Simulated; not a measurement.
# H₆N₃OV: a spread of methods and bases

How do the results and run time of H₆N₃OV respond when the settings are drawn wide?

Computed with an electronic-structure code, Gaussian basis. Level: the settings change from run to run.

## Step 1: The molecule

The geometry comes from an earlier relaxation with PBE0-D4 in a triple-zeta def2 set; it is a stationary point, not always the lowest conformer.

SMILES `[NH]=[V]([NH2])([NH2])[OH]`, 11 atoms, charge 0, spin multiplicity 1.

Atoms are counted from 1 here; the program's logs count them from 0.

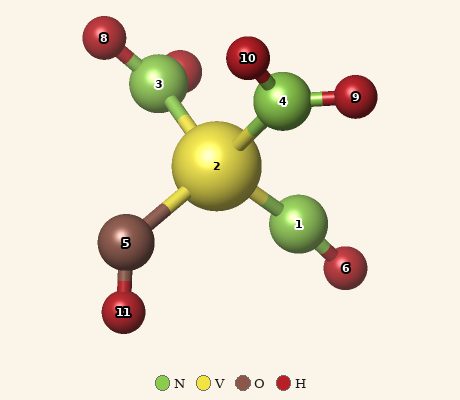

The geometry (nitrogen green, vanadium yellow, oxygen brown, hydrogen red); atoms are numbered from 1 in the order of the file.

## Step 2: wPBEh/aug-cc-pVDZ

This run has charge +1, multiplicity 2, atoms shaken by 0.15 Å, density fitting with def2-universal-jkfit, a point charge of 1.00 e beside it, relativity set to none.

Contents of in.yaml:

```yaml
crystal:
  periodic: [false, false, false]
  atoms:
    - {symbol: N, position_ang: [-1.465733, 0.412574, 0.328776]}
    - {symbol: V, position_ang: [0.079378, -0.055841, -0.235374]}
    - {symbol: N, position_ang: [0.493498, -1.694888, 0.525789]}
    - {symbol: N, position_ang: [0.909627, 1.182109, 0.498960]}
    - {symbol: O, position_ang: [-0.147238, 0.120520, -1.702936]}
    - {symbol: H, position_ang: [-2.382846, 0.718590, 0.541556]}
    - {symbol: H, position_ang: [-0.335379, -2.131722, 1.162541]}
    - {symbol: H, position_ang: [1.196840, -2.113009, 0.022392]}
    - {symbol: H, position_ang: [0.990941, 1.873019, 0.947548]}
    - {symbol: H, position_ang: [2.236548, 1.073968, 0.090896]}
    - {symbol: H, position_ang: [-0.637495, 0.256118, -2.416532]}
basis:
  gaussian: {orbitals: aug-cc-pVDZ, fitting: {mean_field: def2-universal-jkfit}, point_charges: [{charge: 1.00, position_ang: [5.316, 0.661, -0.534]}]}
total_charge: 1
magnetization: {spin_polarized: true, initial_magnetization: 1}
hamiltonian: {xc: {name: wPBEh}, pseudopotentials: {relativity: none}}
```

The run is started by

```bash
$ dft run in.yaml --threads 4 --pin off --events-out ev --progress --plain --max-ram 10444MiB
```

Log:

```text
Functional definition: wPBEh
  name "wPBEh"
  cite "Heyd, Scuseria & Ernzerhof, J. Chem. Phys. 118, 8207 (2003) doi:10.1063/1.1564060"
  cite "Krukau, Vydrov, Izmaylov & Scuseria, J. Chem. Phys. 125, 224106 (2006) doi:10.1063/1.2404663"
  cite "Heyd & Scuseria, J. Chem. Phys. 120, 7274 (2004) doi:10.1063/1.1668634"
  cite "Ernzerhof & Perdew, J. Chem. Phys. 109, 3313 (1998) doi:10.1063/1.476928"
  cite "Perdew, Burke & Ernzerhof, Phys. Rev. Lett. 77, 3865 (1996) doi:10.1103/PhysRevLett.77.3865"
  parent pbe
  parameter a = 0.25
  parameter omega = 0.11/bohr
  exchange = wpbe_x - a*pbe_x_sr(omega) + a*exact_x_sr(omega)
  correlation = pbe_c
680 factors; integrals over basis functions are off by at most 3.7e-1 eV
680 factors; integrals over basis functions are off by at most 2.3e-5 eV
mean field evaluation 1: about -32248.6347 eV, gradient 8.5e1 eV
mean field evaluation 2: about -32145.5939 eV, gradient 1.6e2 eV
mean field evaluation 4: about -32271.8381 eV, gradient 4.0e1 eV
mean field evaluation 8: about -32277.1726 eV, gradient 1.9e0 eV
mean field evaluation 16: about -32277.2003 eV, gradient 6.7e-2 eV
mean field evaluation 32: about -32277.2005 eV, gradient 3.1e-3 eV
mean field evaluation 64: about -32277.1885 eV, gradient 1.2e0 eV
mean field -32277.20054489 eV, -1186.1652417525 hartree, gradient 6.2e-6 eV, S^2 0.817886; 7 other end points of the search recorded, 0 dependent functions left out
reference -32277.20062188 eV, -1186.1652445816 hartree; 29, 28 occupied and 176, 177 virtual orbitals, 680 factors
Total energy: -32277.20062188 eV, -1186.1652445816 hartree
```

Wall time 72 s (4 threads of Intel Xeon at 2.50GHz, shared host); peak memory 0.92 GiB.

⟨S²⟩ 0.818.

## Step 3: wB97X-V/def2-TZVPP

Set apart from the defaults: multiplicity 3, a point charge of 2.00 e beside it.

Contents of in.yaml:

```yaml
crystal:
  periodic: [false, false, false]
  atoms:
    - {symbol: N, position_ang: [-1.560813, 0.388487, 0.383502]}
    - {symbol: V, position_ang: [-0.104096, 0.018374, -0.187000]}
    - {symbol: N, position_ang: [0.285568, -1.641965, 0.498736]}
    - {symbol: N, position_ang: [1.017766, 1.333958, 0.437023]}
    - {symbol: O, position_ang: [-0.010684, -0.041594, -1.966243]}
    - {symbol: H, position_ang: [-2.513327, 0.626839, 0.621265]}
    - {symbol: H, position_ang: [-0.256576, -2.146977, 1.179551]}
    - {symbol: H, position_ang: [1.159221, -2.109878, 0.299903]}
    - {symbol: H, position_ang: [0.778270, 2.059166, 1.092143]}
    - {symbol: H, position_ang: [2.007101, 1.333982, 0.229717]}
    - {symbol: H, position_ang: [-0.737132, 0.122708, -2.567997]}
basis:
  gaussian: {orbitals: def2-TZVPP, point_charges: [{charge: 2.00, position_ang: [5.360, 0.210, -0.859]}]}
magnetization: {spin_polarized: true, initial_magnetization: 2}
hamiltonian: {xc: {name: wB97X-V}}
```

Launched as before.

Log, cut to the lines that bear on the results:

```text
Functional definition: wB97X-V
  name "wB97X-V"
  cite "Mardirossian & Head-Gordon, Phys. Chem. Chem. Phys. 16, 9904 (2014) doi:10.1039/C3CP54374A"
  cite "Becke, J. Chem. Phys. 107, 8554 (1997) doi:10.1063/1.475007"
  cite "Vydrov & Van Voorhis, J. Chem. Phys. 133, 244103 (2010) doi:10.1063/1.3521275"
[...]
      + integral(e_c_pw_opposite_spin*poly(b97_u_opposite, cos0, cos1)) + vv10(b, c)
1479 factors; their error is unknown
307 factors; integrals over basis functions are off by at most 7.9e-6 eV
[...]
mean field -32298.78913352 eV, -1186.9586077513 hartree, gradient 4.9e-6 eV, S^2 2.005293; 6 other end points of the search recorded, 0 dependent functions left out
reference -32298.78913128 eV, -1186.9586076691 hartree; 30, 28 occupied and 242, 244 virtual orbitals, 1479 factors
Total energy: -32298.78913128 eV, -1186.9586076691 hartree
```

It took 2.8 min on 4 threads of Intel Xeon at 2.50GHz, shared host; peak memory 1.9 GiB.

⟨S²⟩ 2.005.

## Step 4: RPBE/pcseg-2

This run has D4 dispersion.

in.yaml, as its differences from that of step 3:

```diff
@@ -15,4 +15,4 @@
 basis:
-  gaussian: {orbitals: def2-TZVPP, point_charges: [{charge: 2.00, position_ang: [5.360, 0.210, -0.859]}]}
-magnetization: {spin_polarized: true, initial_magnetization: 2}
-hamiltonian: {xc: {name: wB97X-V}}
+  gaussian: {orbitals: pcseg-2}
+hamiltonian: {xc: {name: RPBE}, dispersion: d4}
+output: {forces: true}
```

Same command.

Log, cut to the lines that bear on the results:

```text
Functional definition: RPBE
  name "RPBE"
  cite "Hammer, Hansen & Nørskov, Phys. Rev. B 59, 7413 (1999) doi:10.1103/PhysRevB.59.7413"
  cite "Perdew, Burke & Ernzerhof, Phys. Rev. Lett. 77, 3865 (1996) doi:10.1103/PhysRevLett.77.3865"
[...]
1369 factors; their error is unknown
[...]
mean field -32308.06333505 eV, -1187.2994283711 hartree, gradient 1.2e-5 eV, S^2 0.000000; 0 other end points of the search recorded, 0 dependent functions left out
[...]
reference -32308.06338506 eV, -1187.2994302092 hartree; 29, 29 occupied and 231, 231 virtual orbitals, 1369 factors
Total energy: -32308.82732814 eV, -1187.3275045995 hartree
Atom 0 at    -1.560813     0.388487     0.383502 Å, force    -0.997417     0.253968     0.438455 eV/Å
Atom 1 at    -0.104096     0.018374    -0.187000 Å, force     0.680884    -0.172304    -0.234685 eV/Å
Atom 2 at     0.285568    -1.641965     0.498736 Å, force     0.017737    -0.269922     0.087138 eV/Å
Atom 3 at     1.017766     1.333958     0.437023 Å, force     0.142138     0.234207     0.076025 eV/Å
Atom 4 at    -0.010684    -0.041594    -1.966243 Å, force     0.392823    -0.106975    -0.546288 eV/Å
Atom 5 at    -2.513327     0.626839     0.621265 Å, force    -0.342667     0.086480     0.097084 eV/Å
Atom 6 at    -0.256576    -2.146977     1.179551 Å, force    -0.155243    -0.212984     0.242610 eV/Å
Atom 7 at     1.159221    -2.109878     0.299903 Å, force     0.295371    -0.199656    -0.037985 eV/Å
Atom 8 at     0.778270     2.059166     1.092143 Å, force    -0.036483     0.270034     0.232529 eV/Å
Atom 9 at     2.007101     1.333982     0.229717 Å, force     0.353984     0.038209    -0.042261 eV/Å
Atom 10 at    -0.737132     0.122708    -2.567997 Å, force    -0.351127     0.078943    -0.312622 eV/Å
Dipole moment:    -0.078213     0.021288     0.149426 e Å
```

Wall time 8 s (4 threads of Intel Xeon at 2.50GHz, shared host).

Largest force 1.119 eV/Å, dipole 0.82 D.

## Step 5: BHLYP/aug-cc-pVDZ

This run has D3(BJ) dispersion, relativity set to none.

in.yaml, as its differences from that of step 4:

```diff
@@ -15,4 +15,4 @@
 basis:
-  gaussian: {orbitals: pcseg-2}
-hamiltonian: {xc: {name: RPBE}, dispersion: d4}
+  gaussian: {orbitals: aug-cc-pVDZ}
+hamiltonian: {xc: {name: BHLYP}, dispersion: d3bj, pseudopotentials: {relativity: none}}
 output: {forces: true}
```

The command is unchanged.

Log, cut to the lines that bear on the results:

```text
Functional definition: BHLYP
  name "BHLYP"
  cite "Becke, J. Chem. Phys. 98, 1372 (1993) doi:10.1063/1.464304"
  cite "Becke, Phys. Rev. A 38, 3098 (1988) doi:10.1103/PhysRevA.38.3098"
  cite "Lee, Yang & Parr, Phys. Rev. B 37, 785 (1988) doi:10.1103/PhysRevB.37.785"
[...]
2039 factors; integrals over basis functions are off by at most 7.9e-4 eV
[...]
mean field -32300.37078765 eV, -1187.0167324686 hartree, gradient 6.6e-5 eV, S^2 0.000000; 0 other end points of the search recorded, 0 dependent functions left out
[...]
reference -32300.37102764 eV, -1187.0167412880 hartree; 29, 29 occupied and 176, 176 virtual orbitals, 2039 factors
Total energy: -32300.70347505 eV, -1187.0289585050 hartree
Atom 0 at    -1.560813     0.388487     0.383502 Å, force     0.372640    -0.094969    -0.140136 eV/Å
Atom 1 at    -0.104096     0.018374    -0.187000 Å, force    -0.448332     0.115242     0.244034 eV/Å
Atom 2 at     0.285568    -1.641965     0.498736 Å, force     0.053118    -0.030986     0.003598 eV/Å
Atom 3 at     1.017766     1.333958     0.437023 Å, force     0.061921     0.002284     0.002674 eV/Å
Atom 4 at    -0.010684    -0.041594    -1.966243 Å, force    -0.293996     0.069249    -0.116731 eV/Å
Atom 5 at    -2.513327     0.626839     0.621265 Å, force     0.138197    -0.034943    -0.062901 eV/Å
Atom 6 at    -0.256576    -2.146977     1.179551 Å, force     0.093590     0.079338    -0.111456 eV/Å
Atom 7 at     1.159221    -2.109878     0.299903 Å, force    -0.151620     0.076404     0.034065 eV/Å
Atom 8 at     0.778270     2.059166     1.092143 Å, force     0.044916    -0.117977    -0.107405 eV/Å
Atom 9 at     2.007101     1.333982     0.229717 Å, force    -0.169472     0.004643     0.035657 eV/Å
Atom 10 at    -0.737132     0.122708    -2.567997 Å, force     0.299040    -0.068285     0.218601 eV/Å
Dipole moment:    -0.125534     0.033609     0.183763 e Å
```

Run time: 19 s. Hardware: 4 threads of Intel Xeon at 2.50GHz, shared host; peak memory 0.76 GiB.

Largest force 0.523 eV/Å, dipole 1.08 D.

## Step 6: wB97/ANO-RCC-VTZP

Set apart from the defaults: coordinates scaled by 0.96, density fitting with def2-universal-jkfit.

Contents of in.yaml:

```yaml
crystal:
  periodic: [false, false, false]
  atoms:
    - {symbol: N, position_ang: [-1.498381, 0.372948, 0.368162]}
    - {symbol: V, position_ang: [-0.099933, 0.017639, -0.179520]}
    - {symbol: N, position_ang: [0.274146, -1.576286, 0.478786]}
    - {symbol: N, position_ang: [0.977055, 1.280600, 0.419542]}
    - {symbol: O, position_ang: [-0.010257, -0.039931, -1.887594]}
    - {symbol: H, position_ang: [-2.412794, 0.601765, 0.596415]}
    - {symbol: H, position_ang: [-0.246313, -2.061098, 1.132369]}
    - {symbol: H, position_ang: [1.112852, -2.025483, 0.287907]}
    - {symbol: H, position_ang: [0.747139, 1.976800, 1.048457]}
    - {symbol: H, position_ang: [1.926817, 1.280622, 0.220528]}
    - {symbol: H, position_ang: [-0.707646, 0.117799, -2.465277]}
basis:
  gaussian: {orbitals: ANO-RCC-VTZP, fitting: {mean_field: def2-universal-jkfit}}
hamiltonian: {xc: {name: wB97}}
output: {forces: true}
```

Launched as before.

Log, cut to the lines that bear on the results:

```text
Functional definition: wB97
  name "wB97"
  cite "Chai & Head-Gordon, J. Chem. Phys. 128, 084106 (2008) doi:10.1063/1.2834918"
  cite "Becke, J. Chem. Phys. 107, 8554 (1997) doi:10.1063/1.475007"
[...]
  # The coefficients of nought are those of the uniform gas.
[...]
      + integral(e_c_pw_opposite_spin*poly(b97_u_opposite, 1, cos1, cos2, cos3, cos4))
680 factors; integrals over basis functions are off by at most 4.5e-1 eV
680 factors; integrals over basis functions are off by at most 1.9e-3 eV
[...]
mean field -32455.35765733 eV, -1192.7123948753 hartree, gradient 7.5e-5 eV, S^2 0.000000; 0 other end points of the search recorded, 0 dependent functions left out
[...]
reference -32455.35764097 eV, -1192.7123942743 hartree; 29, 29 occupied and 234, 234 virtual orbitals, 680 factors
Total energy: -32455.35764097 eV, -1192.7123942743 hartree
Relativity: scalar
[...]
Atom 1 at    -0.099933     0.017639    -0.179520 Å, force     1.265706    -0.316976    -0.321879 eV/Å
Atom 2 at     0.274146    -1.576286     0.478786 Å, force    -0.080912    -0.256651    -0.022453 eV/Å
Atom 3 at     0.977055     1.280600     0.419542 Å, force     0.047111     0.264910    -0.035343 eV/Å
Atom 4 at    -0.010257    -0.039931    -1.887594 Å, force     1.626769    -0.419567    -1.127418 eV/Å
Atom 5 at    -2.412794     0.601765     0.596415 Å, force    -1.984712     0.497620     0.513056 eV/Å
Atom 6 at    -0.246313    -2.061098     1.132369 Å, force    -1.135927    -1.094418     1.427412 eV/Å
Atom 7 at     1.112852    -2.025483     0.287907 Å, force     1.785456    -0.958592    -0.435501 eV/Å
Atom 8 at     0.747139     1.976800     1.048457 Å, force    -0.485116     1.551874     1.371899 eV/Å
Atom 9 at     1.926817     1.280622     0.220528 Å, force     2.022507     0.001456    -0.452730 eV/Å
Atom 10 at    -0.707646     0.117799    -2.465277 Å, force    -1.634819     0.364069    -1.626114 eV/Å
Dipole moment:    -0.102982     0.027495     0.155655 e Å
```

Run time: 30 s. Hardware: 4 threads of Intel Xeon at 2.50GHz, shared host; peak memory 0.95 GiB.

Largest force 2.334 eV/Å, dipole 0.91 D.

[end of part 1 of 2]
